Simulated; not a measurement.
# The crystal structure of CsVBr₃

CsVBr₃ in the hexagonal space group P6₃/mmc, a = 7.522 Å and c = 6.082 Å. The picture shows the structure after relaxing cell and atoms with PBEsol.

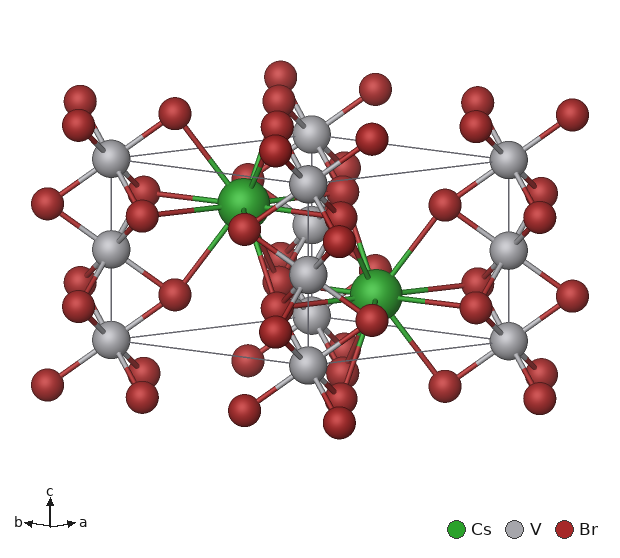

Thin lines mark the conventional cell. Atoms beyond the cell are drawn where they complete the neighbours of those inside.

**By how many Br atoms is Cs surrounded, and in which shape?** Twelve Br, at the corners of an anticuboctahedron, 3.76–3.79 Å away.

**By how many Br atoms is V surrounded, and in which shape?** Six Br, at the corners of an octahedron, 2.58 Å away.

Cost of the run (cell relaxation, PBEsol, spin-polarised, CsVBr3, 10 atoms, k-mesh 6×6×6, cutoff 420 eV): 2.6 min of wall time on 4 threads of Arm Neoverse V1, shared host.
